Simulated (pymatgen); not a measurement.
# What a change of the lattice constants does to the lines of SrGeO₃

SrGeO₃ in the hexagonal space group P6̄2m, with a = 7.054 Å and c = 5.771 Å (computed by DFT). Kinematic patterns for X-rays of 0.1173 Å, computed for this cell and for copies with all axes scaled by −1.0 % and +0.5 %.

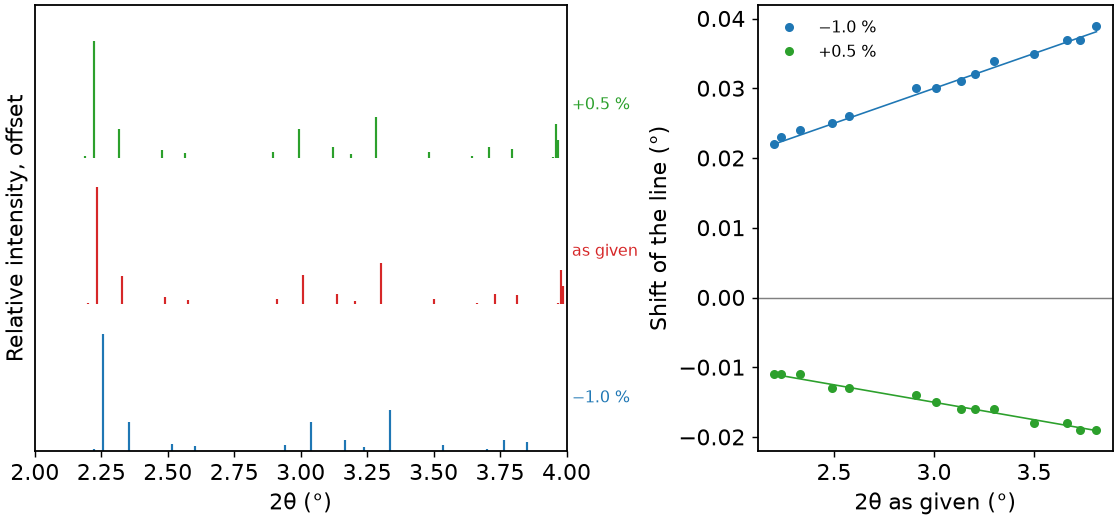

When every axis shrinks by 1.0 %, (200) at 2.20° moves by 0.02° and (220) at 3.81° by 0.04°. Differentiating Bragg's law gives Δ(2θ) = −2 tan θ · Δd/d (the curves on the right), so the same strain shifts lines at high angles most. That's why lattice constants are best taken from them. Whether SrGeO₃ takes this structure at room conditions isn't tested here.

Measured cost of the runs behind these results (pymatgen, X-ray powder pattern, SrGeO3): 3 runs, 1.5 s each, on 1 thread of Arm Neoverse V1, shared host.
